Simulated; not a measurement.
## Polarisability and absorbance of two-dimensional PbI2 (model structure)

A sheet has no bulk dielectric constant, so the results for PbI2 (model structure) are given per area. The cell was made here by substitution or stacking, whether or not such a phase is known.

Main program and level: unnamed code; DFT, PBE, plane-wave PAW, default files, scalar-relativistic, independent-particle optical response without local fields.

### Step 1. Set-up

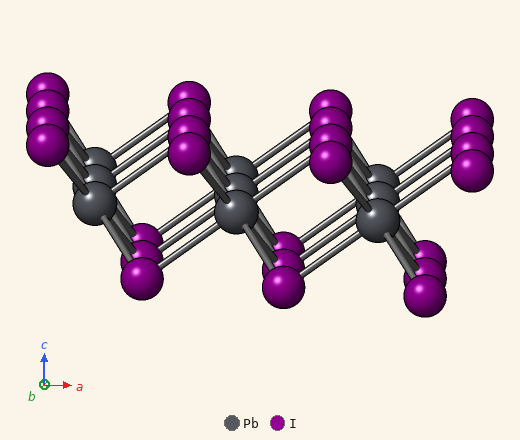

The starting structure, seen nearly edge on (lead dark grey, iodine purple). 3×3×1 cells are drawn. Bonds to atoms that aren't drawn are left out. Some periodic images of atoms are drawn too.

The cell holds 3 atoms: 1 Pb and 2 I. Its edges and angles: a = 4.373 Å, b = 4.373 Å, c = 30.989 Å, α = 90.0°, β = 90.0°, γ = 120.0°. All Ge replaced by Pb in a single layer of GeI2. Vacuum lies along c. The height across the vacuum is the one that the program set for its solve, not the one typed.

### Step 2. Relaxation

Spectra hang on bond lengths, so the cell is first brought to its minimum.

This step: DFT, PBE, plane-wave PAW, default files, scalar-relativistic, relaxation.

input.yaml

```yaml
crystal:
  lattice:
    - [4.3728191, 0.0, 0.0]
    - [-2.18640955, 3.78697243, 0.0]
    - [0.0, 0.0, 19.395]
  atoms:
    - { symbol: Pb, position: [0.33333333, 0.66666667, 0.5] }
    - { symbol: I, position: [0.0, 0.0, 0.59266836] }
    - { symbol: I, position: [0.66666667, 0.33333333, 0.40733164] }
  periodic: [true, true, false]
kpoints:
  mp_grid: { grid: [7, 7, 1] }
scf:
  occupations: { method: fermi_dirac, width: 0.05 }
hamiltonian:
  xc: pbe
  pseudopotentials: { kind: paw }
output:
  forces: true
  stress: true
relax:
  f_tol: 0.02
  max_steps: 50
  cell: {}
```

Run with:

```bash
$ dft run input.yaml --threads 4 --pin off --max-ram 8192MiB --backend cpu --events-out ev --progress --plain --runs-dir out
```

Numbers of over 12 decimals in the logs are rounded to 6 here.

What it wrote:

```text
Warning: crystal.periodic: the lattice vector that does not repeat stood 0.000° off the slab's normal, 19.395 Å along it as the deck builds it. The run solves the slab on a vector along the normal, 30.989 Å long, with every atom where it was (on the deck's vector they left 15.80 Å outside them, and the widest stretch free of ions among them is 1.80 Å). A fractional position that the run reports is one of the run's ce [...]
crystal.periodic: the lattice vector that does not repeat stood 0.000° off the slab's normal, 19.395 Å along it as the deck builds it. The run solves the slab on a vector along the normal, 30.989 Å long, with every atom where it was (on the deck's vector they left 15.80 Å outside them, and the widest stretch free of ions among them is 1.80 Å). A fractional position that the run reports is one of the run's cell, which [...]
Engine: dft, x86_64-unknown-linux-gnu
Pseudopotentials: kind: paw
Pseudopotential: Pb, paw, valence charge 14, recommended cutoff 420 eV (normal), Pb.paw
Pseudopotential: I, paw, valence charge 17, recommended cutoff 420 eV (normal), I.paw
Functional definition: PBE
  parameter kappa = 0.804
  parameter beta = 0.066725
  exchange = pbe_x(kappa = kappa, mu = beta*pi^2/3)
  correlation = pbe_c(beta = beta)
Crystal: 3 atoms, lattice volume = 513.173 Å³
Basis set: ecut = 420 eV, 10129 PW (Γ), exchange–correlation on 60×60×432 points (8 copies of the dense FFT grid, shifted against one another)
Bands: 29, of which v1, the nominal top of the filled ones, is band 24 counted from 1 (23 counted from 0)
Symmetry: 12 space group operations
Space group: P-3m1 (ITA 164), of the structure as read, at distance tolerance 8.0e-5 Å
k-points: 8 of 49
Non-local potential: Pb, projectors of the file, l = 0: 2, l = 1: 2, l = 2: 2, l = 3: 2
Non-local potential: I, projectors of the file, l = 0: 2, l = 1: 2, l = 2: 2, l = 3: 2
PAW form: soft (Blöchl's): semilocal exchange-correlation on the pseudo side does not see the compensation charge
PAW one-centre angular grid: Pb, 590 points (default); XC on 64 Gauss nodes
PAW one-centre angular grid: I, 590 points (default); XC on 64 Gauss nodes
Initial density: superposition of atomic densities (neutral atoms: chi_scale 0, normalization atom), corrected by the library's trained network
Initial wavefunctions: pseudopotential atomic-orbital guess
Functional: x = pbe(κ = 0.804, μ = 0.219515), c = pbe(β = 0.066725)
SCF iter   1: F=—  HF=-26933.924833 eV  |F-HF|=—  |Δ(HF+E_count)|=         —  Δρ=5.11e-4  dr2=2.13e-3  ethr=1.77e-3  ⟨swp⟩=15.8  Hψ=1705  notcnv=0
preconditioner: auto → Resta (q_TF=auto, 1.838 Å⁻¹)  ε∞=1.4  [insulator: Δε(μ)=2.447 eV  Ē_g=13.471 eV  σ=0.050 eV  W_gap=1.00  n_scr=60 (ndim 8)  ℏωp=8.7 eV  f_vac=0.760  D(μ)=0.00/eV (n_scr^D=0)  ε∞_Penn≈1.4  vacuum switching on, ρ_ref=1.3e-2 e/Å³]
SCF iter   2: F=—  HF=-26933.925984 eV  |F-HF|=—  |Δ(HF+E_count)|=   1.15e-3  Δρ=2.74e-4  dr2=9.09e-4  ethr=4.44e-6  ⟨swp⟩=4.0  Hψ=635  notcnv=0  defer=7
SCF iter   3: F=—  HF=-26933.926260 eV  |F-HF|=—  |Δ(HF+E_count)|=   2.76e-4  Δρ=1.58e-4  dr2=3.03e-4  ethr=1.89e-6  ⟨swp⟩=3.8  Hψ=497  notcnv=0  defer=7
SCF iter   4: F=—  HF=-26933.926331 eV  |F-HF|=—  |Δ(HF+E_count)|=   7.09e-5  Δρ=5.74e-5  dr2=1.85e-5  ethr=6.32e-7  ⟨swp⟩=3.2  Hψ=478  notcnv=0  defer=7
SCF iter   5: F=—  HF=-26933.926482 eV  |F-HF|=—  |Δ(HF+E_count)|=   1.51e-4  Δρ=1.29e-5  dr2=2.65e-6  ethr=3.86e-8  ⟨swp⟩=3.0  Hψ=409  notcnv=0  defer=7
SCF iter   6: F=—  HF=-26933.926482 eV  |F-HF|=—  |Δ(HF+E_count)|=   6.76e-7  Δρ=3.90e-6  dr2=1.12e-7  ethr=5.53e-9  ⟨swp⟩=2.5  Hψ=296  notcnv=0  defer=7
SCF iter   7: F=-26933.926483 eV  HF=-26933.926483 eV  |F-HF|=1.82e-8  |Δ(HF+E_count)|=   4.18e-7  Δρ=1.20e-6  dr2=5.77e-9  ethr=2.08e-10  ⟨swp⟩=6.8  Hψ=956  notcnv=0
SCF 1 converged in 7 iterations: F = -26933.926483 eV  dr2 = 5.77e-9
  greatest PAW one-centre occupation: 0.999 electrons in one spin orbital (limit 2), on the I atom at site 2 (counted from 0), in its partial waves of l = 2
relax step   1: F+E_penalty+E_count = -26933.92648262 eV  Δ(F+E_penalty+E_count) = +0.000e0 eV  max|allowed force component| = 1.003e0 eV/Å  Δτ_max = 0.0000 Å  P = +4.016 N/m  Ω = 513.173 Å³  fix = [c, alpha, beta]  reactions: c +0.000 N/m  (7 SCF iters, dr2 threshold 1.00e-7 eV, accepted)
Crystal: 3 atoms, lattice volume = 526.733 Å³
Basis set: ecut = 420 eV, 10369 PW (Γ), exchange–correlation on 60×60×432 points (8 copies of the dense FFT grid, shifted against one another)
Initial density: handed on by an earlier stage of this run
Initial wavefunctions: those handed on with the density
iter 1 solved again at ethr=1.98e-4 eV; its pass at ethr=3.10e-3 eV (dr2=9.51e-2 eV) is discarded
SCF iter   1: F=—  HF=-26934.198003 eV  |F-HF|=—  |Δ(HF+E_count)|=         —  Δρ=2.62e-3  dr2=9.35e-2  ethr=1.98e-4  ⟨swp⟩=2.1  Hψ=1607  notcnv=0
preconditioner: auto → Resta (q_TF=auto, 1.830 Å⁻¹)  ε∞=1.4  [insulator: Δε(μ)=2.816 eV  Ē_g=13.164 eV  σ=0.050 eV  W_gap=1.00  n_scr=72 (ndim 8)  ℏωp=8.6 eV  f_vac=0.749  D(μ)=0.00/eV (n_scr^D=0)  ε∞_Penn≈1.4  vacuum switching on, ρ_ref=1.3e-2 e/Å³]
SCF iter   2: F=—  HF=-26934.183820 eV  |F-HF|=—  |Δ(HF+E_count)|=   1.42e-2  Δρ=1.49e-3  dr2=2.86e-2  ethr=1.95e-4  ⟨swp⟩=4.2  Hψ=398  notcnv=0
SCF iter   3: F=—  HF=-26934.177911 eV  |F-HF|=—  |Δ(HF+E_count)|=   5.91e-3  Δρ=8.47e-4  dr2=1.91e-3  ethr=5.96e-5  ⟨swp⟩=3.8  Hψ=528  notcnv=0  defer=6
SCF iter   4: F=—  HF=-26934.177920 eV  |F-HF|=—  |Δ(HF+E_count)|=   9.17e-6  Δρ=1.49e-4  dr2=6.03e-5  ethr=3.98e-6  ⟨swp⟩=2.1  Hψ=302  notcnv=0  defer=6
SCF iter   5: F=—  HF=-26934.178071 eV  |F-HF|=—  |Δ(HF+E_count)|=   1.51e-4  Δρ=2.97e-5  dr2=3.09e-6  ethr=1.26e-7  ⟨swp⟩=3.8  Hψ=521  notcnv=0  defer=6
SCF iter   6: F=-26934.178073 eV  HF=-26934.178073 eV  |F-HF|=7.88e-9  |Δ(HF+E_count)|=   2.48e-6  Δρ=4.30e-6  dr2=1.24e-7  ethr=6.25e-10  ⟨swp⟩=7.1  Hψ=1082  notcnv=0
SCF 2 converged in 6 iterations: F = -26934.178073 eV  dr2 = 1.24e-7
relax step   2: F+E_penalty+E_count = -26934.17807330 eV  Δ(F+E_penalty+E_count) = -2.516e-1 eV  max|allowed force component| = 1.807e-3 eV/Å  Δτ_max = 0.1939 Å  P = +1.133 N/m  Ω = 526.733 Å³  energy of the carried Pulay correction = -3.391e-4 eV  fix = [c, alpha, beta]  reactions: c +0.000 N/m  (6 SCF iters, dr2 threshold 3.00e-7 eV, accepted)
Crystal: 3 atoms, lattice volume = 543.182 Å³
Basis set: ecut = 420 eV, 10633 PW (Γ), exchange–correlation on 60×60×432 points (8 copies of the dense FFT grid, shifted against one another)
iter 1 solved again at ethr=2.15e-6 eV; its pass at ethr=3.10e-3 eV (dr2=1.03e-3 eV) is discarded
SCF iter   1: F=—  HF=-26934.208729 eV  |F-HF|=—  |Δ(HF+E_count)|=         —  Δρ=4.22e-4  dr2=9.76e-4  ethr=2.15e-6  ⟨swp⟩=4.5  Hψ=1820  notcnv=0
preconditioner: auto → Resta (q_TF=auto, 1.821 Å⁻¹)  ε∞=1.4  [insulator: Δε(μ)=2.694 eV  Ē_g=13.201 eV  σ=0.050 eV  W_gap=1.00  n_scr=70 (ndim 8)  ℏωp=8.4 eV  f_vac=0.752  D(μ)=0.00/eV (n_scr^D=0)  ε∞_Penn≈1.4  vacuum switching on, ρ_ref=1.3e-2 e/Å³]
SCF iter   2: F=—  HF=-26934.208576 eV  |F-HF|=—  |Δ(HF+E_count)|=   1.53e-4  Δρ=2.11e-4  dr2=2.08e-4  ethr=2.03e-6  ⟨swp⟩=1.9  Hψ=280  notcnv=0
SCF iter   3: F=—  HF=-26934.208717 eV  |F-HF|=—  |Δ(HF+E_count)|=   1.40e-4  Δρ=3.68e-5  dr2=2.55e-5  ethr=4.34e-7  ⟨swp⟩=3.2  Hψ=392  notcnv=0
SCF iter   4: F=—  HF=-26934.208715 eV  |F-HF|=—  |Δ(HF+E_count)|=   1.73e-6  Δρ=1.78e-5  dr2=4.43e-6  ethr=5.31e-8  ⟨swp⟩=3.2  Hψ=465  notcnv=0
SCF iter   5: F=-26934.208715 eV  HF=-26934.208715 eV  |F-HF|=1.25e-9  |Δ(HF+E_count)|=   4.92e-8  Δρ=6.14e-6  dr2=2.81e-7  ethr=6.25e-10  ⟨swp⟩=5.5  Hψ=1128  notcnv=0
SCF 3 converged in 5 iterations: F = -26934.208715 eV  dr2 = 2.81e-7
relax step   3: F+E_penalty+E_count = -26934.20871520 eV  Δ(F+E_penalty+E_count) = -3.064e-2 eV  max|allowed force component| = 2.016e-2 eV/Å  Δτ_max = 0.0306 Å  P = +0.715 N/m  Ω = 543.182 Å³  energy of the carried Pulay correction = -7.388e-4 eV  fix = [c, alpha, beta]  reactions: c +0.000 N/m  (5 SCF iters, dr2 threshold 3.00e-7 eV, accepted)
[...]
relax step   4: F+E_penalty+E_count = -26934.23799778 eV  Δ(F+E_penalty+E_count) = -2.928e-2 eV  max|allowed force component| = 1.943e-2 eV/Å  Δτ_max = 0.0801 Å  P = +0.053 N/m  Ω = 579.304 Å³  energy of the carried Pulay correction = -1.574e-3 eV  fix = [c, alpha, beta]  reactions: c +0.000 N/m  (6 SCF iters, dr2 threshold 3.00e-7 eV, accepted)
[...]
relax step   5: F+E_penalty+E_count = -26934.23854174 eV  Δ(F+E_penalty+E_count) = -5.440e-4 eV  max|allowed force component| = 6.390e-3 eV/Å  Δτ_max = 0.0160 Å  P = -0.006 N/m  Ω = 584.735 Å³  energy of the carried Pulay correction = -1.695e-3 eV  fix = [c, alpha, beta]  reactions: c -0.000 N/m  (6 SCF iters, dr2 threshold 3.76e-9 eV, accepted)
Basis set: ecut = 420 eV, 11461 PW (Γ), exchange–correlation on 64×64×432 points (8 copies of the dense FFT grid, shifted against one another)
Initial wavefunctions: pseudopotential atomic-orbital guess (no wavefunctions were taken with the density)
iter 1 solved again at ethr=5.31e-6 eV; its pass at ethr=3.10e-3 eV (dr2=2.55e-3 eV) is discarded
SCF iter   1: F=—  HF=-26934.188376 eV  |F-HF|=—  |Δ(HF+E_count)|=         —  Δρ=5.86e-4  dr2=9.27e-5  ethr=5.31e-6  ⟨swp⟩=3.9  Hψ=2196  notcnv=0
preconditioner: auto → Resta (q_TF=auto, 1.799 Å⁻¹)  ε∞=1.4  [insulator: Δε(μ)=2.525 eV  Ē_g=13.126 eV  σ=0.050 eV  W_gap=1.00  n_scr=70 (ndim 8)  ℏωp=8.1 eV  f_vac=0.760  D(μ)=0.00/eV (n_scr^D=0)  ε∞_Penn≈1.4  vacuum switching on, ρ_ref=1.2e-2 e/Å³]
SCF iter   2: F=—  HF=-26934.222871 eV  |F-HF|=—  |Δ(HF+E_count)|=   3.45e-2  Δρ=2.94e-4  dr2=3.39e-5  ethr=1.93e-7  ⟨swp⟩=3.2  Hψ=415  notcnv=0
SCF iter   3: F=—  HF=-26934.233715 eV  |F-HF|=—  |Δ(HF+E_count)|=   1.08e-2  Δρ=1.60e-4  dr2=7.22e-6  ethr=7.07e-8  ⟨swp⟩=3.2  Hψ=407  notcnv=0
SCF iter   4: F=—  HF=-26934.238638 eV  |F-HF|=—  |Δ(HF+E_count)|=   4.92e-3  Δρ=6.44e-5  dr2=2.37e-6  ethr=1.50e-8  ⟨swp⟩=3.1  Hψ=388  notcnv=0
SCF iter   5: F=—  HF=-26934.240007 eV  |F-HF|=—  |Δ(HF+E_count)|=   1.37e-3  Δρ=4.72e-6  dr2=1.26e-7  ethr=4.94e-9  ⟨swp⟩=3.1  Hψ=401  notcnv=0
SCF iter   6: F=—  HF=-26934.240016 eV  |F-HF|=—  |Δ(HF+E_count)|=   8.61e-6  Δρ=9.60e-7  dr2=8.00e-9  ethr=2.63e-10  ⟨swp⟩=3.4  Hψ=459  notcnv=0
SCF iter   7: F=—  HF=-26934.240016 eV  |F-HF|=—  |Δ(HF+E_count)|=   3.70e-7  Δρ=2.43e-7  dr2=2.88e-10  ethr=1.67e-11  ⟨swp⟩=2.6  Hψ=385  notcnv=0
SCF iter   8: F=—  HF=-26934.240016 eV  |F-HF|=—  |Δ(HF+E_count)|=   7.12e-8  Δρ=6.54e-8  dr2=3.21e-11  ethr=1.00e-12  ⟨swp⟩=3.1  Hψ=430  notcnv=0
SCF iter   9: F=-26934.240016 eV  HF=-26934.240016 eV  |F-HF|=1.60e-10  |Δ(HF+E_count)|=   5.44e-9  Δρ=1.27e-8  dr2=3.70e-12  ethr=1.00e-12  ⟨swp⟩=8.1  Hψ=1199  notcnv=0
SCF 6 converged in 9 iterations: F = -26934.240016 eV  dr2 = 3.70e-12
relax step   6: F+E_penalty+E_count = -26934.24001596 eV  Δ(F+E_penalty+E_count) = -1.474e-3 eV  max|allowed force component| = 6.430e-3 eV/Å  Δτ_max = 0.0000 Å  P = -0.003 N/m  Ω = 584.735 Å³  fix = [c, alpha, beta]  reactions: c -0.000 N/m  stress off target by 3.24e-3 N/m on what of the cell is left free  SCF on the basis re-selected at this cell (its energy is not comparable with the rows above)  (9 SCF iters)
basis re-selected at this cell: Δ(F+E_penalty+E_count) = -1.474e-3 eV, ΔP = +0.003 N/m vs the last step (what re-selecting the basis moved, of the pressure what is left beyond the Pulay correction that the steps carried, after the strain that the cell walked since its last selection, with what the two solves' SCF thresholds leave and, on support functions, any second-order correction that the steps lacked; it is no measure of the basis error at this ecutwfc). The dense FFT grid was sized anew with the basis: this SCF ran on 32×32×216 points, the steps before it on 30×30×216, so part of this shift can come from that change (see relax.cell in the input reference). [rest of the remark cut]
SCF converged after 9 iterations
Free energy (F): -26934.240016 eV
Harris-Foulkes:  -26934.240016 eV  (|F-HF|=1.60e-10)
Internal energy: -26934.240016 eV  (E = F + TS)
E sigma→0 (E₀):  -26934.240016 eV
Fermi energy:    -5.146670 eV
--- Per-component energies (eV) ---
  E_band       = -1410.716535
  E_kinetic    = 662.246486
  E_local      = -70049.011579  (includes V_loc(G=0)·N_el)
  E_nonlocal   = 168.060411
  E_hartree    = 34679.357315
  E_xc         = -476.180236
  E_vxc        = -388.267436  (∫ρ·V_xc dr)
  E_paw        = -20034.948110  (= ΣΔE_a)
  E_vpaw       = -1162.458811  (= ΣTr[D̂ρ^β])
  E_aug_tail   = 0.000063  (compensation charges beyond the density's cutoff)
  E_ewald      = 28116.235635
  E_smearing   = -0.000000  (= −TS)
  E_closure    = -0.000000  (closes the sum)
  Σ components = -26934.240016   (vs F -26934.240016, Δ=0.00e0)
--- Forces (eV/Å), atoms counted from 1 ---
  atom   1  Pb    -0.00000000     0.00000000     0.00000000
  atom   2  I      0.00000000    -0.00000000    -0.00642965
  atom   3  I      0.00000000     0.00000000     0.00642965
  max |Σ_I F_I| component: 4.63e-18 eV/Å
--- 2D stress c σ (N/m, compression-positive) ---
       -0.003236       0.000000       0.000000
        0.000000      -0.003236       0.000000
        0.000000       0.000000      -0.000000
  P = ½ c Tr σ = -0.0032 N/m
--- Relaxed structure (5 steps of the walk, 5 accepted, 1 SCFs on fresh bases) ---
  F+E_penalty+E_count = -26934.24001596 eV   max|allowed force component| = 6.430e-3 eV/Å   (the final SCF, on the basis selected at the relaxed cell)
  cell:  # Å, volume = 584.7355 Å³
    - [4.667767, 0, 0]
    - [-2.333883, 4.042404, 0]
    - [0, 0, 30.9892113688]
  atoms:
    - { symbol: Pb, position: [0.333333, 0.666667, 0.312931] }
    - { symbol: I, position: [3.2821911423767897e-19, 6.564382284753582e-19, 0.373097] }
    - { symbol: I, position: [0.666667, 0.333333, 0.252766] }
```

Wall time 11 s (4 threads of Intel Xeon Platinum 8488C (Sapphire Rapids), shared host); peak memory 0.97 GiB; 40 s of CPU time.

With the open boundary the program solves in a cell lengthened to 31.0 Å along the normal; volumes below are of that cell.

Step by step:

| step | energy less that of the first step (eV) | largest force component (eV/Å) | volume (Å³) |
| --- | --- | --- | --- |
| 1 | 0.0000 | 1.0032 | 513.17 |
| 2 | -0.2516 | 0.0018 | 526.73 |
| 3 | -0.2822 | 0.0202 | 543.18 |
| 4 | -0.3115 | 0.0194 | 579.30 |
| 5 | -0.3121 | 0.0064 | 584.74 |
| 6* | -0.3135 | 0.0064 | 584.74 |

Relaxation steps marked * repeat the geometry before them on a plane-wave basis chosen anew for their cell, so energy and pressure can jump there.

The run keeps the 12 symmetry operations that it works with, so distortions that break them were not tested.

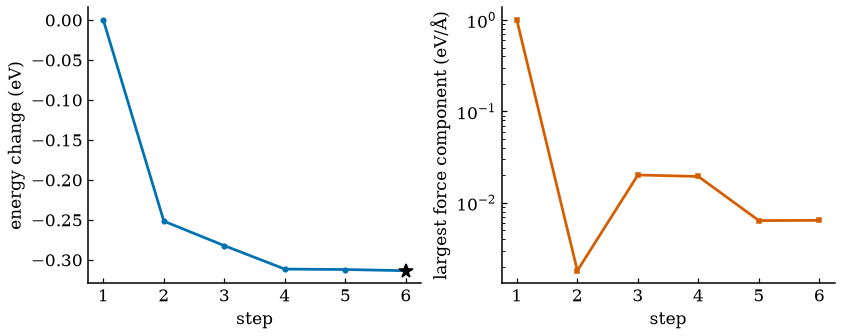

Energy and largest force along the relaxation. Stars mark steps on a basis chosen anew.

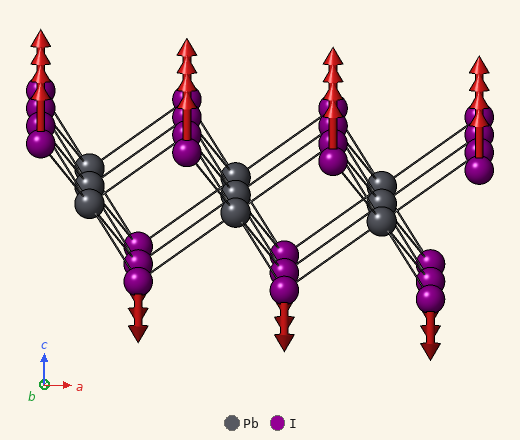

Displacements in the relaxation, exaggerated, measured against the changing cell; the longest in the cell stands for 0.07 Å. Bonds to atoms that aren't drawn are left out. 3×3×1 cells are drawn. Some periodic images of atoms are drawn too.

```
cell as run  before  after  change
      a (Å)   4.373  4.668  +6.7 %
      b (Å)   4.373  4.668  +6.7 %
```

The atoms that moved most (Å, along periodic axes as changes of fractional coordinates times the final cell, across vacuum about the mean position):

| atom | dx | dy | dz | length |
| --- | --- | --- | --- | --- |
| I3 | 0.000 | 0.000 | -0.067 | 0.067 |
| I2 | 0.000 | 0.000 | 0.067 | 0.067 |

Final coordinates:

```cif
data_structure
_symmetry_space_group_name_H-M 'P 1'
_symmetry_Int_Tables_number 1
_cell_length_a 4.6678
_cell_length_b 4.6678
_cell_length_c 30.9892
_cell_angle_alpha 90.000
_cell_angle_beta 90.000
_cell_angle_gamma 120.000
_cell_volume 584.74
loop_
_atom_site_label
_atom_site_type_symbol
_atom_site_fract_x
_atom_site_fract_y
_atom_site_fract_z
_atom_site_occupancy
Pb1 Pb 0.33333 0.66667 0.31293 1
I2 I 0.00000 0.00000 0.37310 1
I3 I 0.66667 0.33333 0.25277 1
```

The relaxation ends with a largest force component of 0.0064 eV/Å.

[end of part 1 of 2]

[Logs are printed without paths, hosts, clocks, repeated set-up lines and the standing remarks that a program may print on its own settings, such as how far it seeks lower states.]

[Hosts, paths, dates, database ids (printed as entryN), source tags and the programs' standing remarks are cut or masked in the printed files.]
